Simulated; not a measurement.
# HfO₂ seen along its three axes

HfO₂ in the orthorhombic space group Pnma, a = 5.527 Å, b = 3.294 Å and c = 6.454 Å. The picture shows the structure after relaxing cell and atoms with PBEsol.

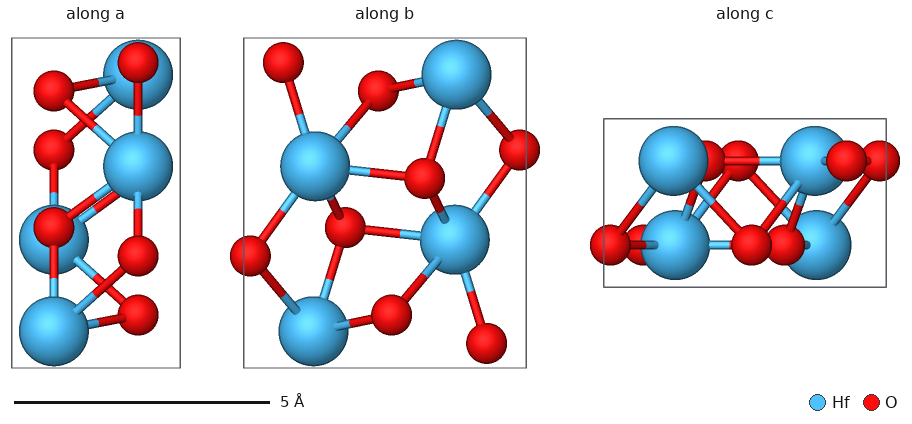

All three outlines are rectangles: b and c (3.29 by 6.45 Å) down a, a and c (5.53 by 6.45 Å) down b and a and b (5.53 by 3.29 Å) down c.

This is not the usual form of HfO₂, which has the space group P2₁/c.

Measured cost: 21 s on 8 threads of Arm Neoverse V1, shared host (cell relaxation, PBEsol, HfO2, 12 atoms, k-mesh 4×6×4, cutoff 600 eV).
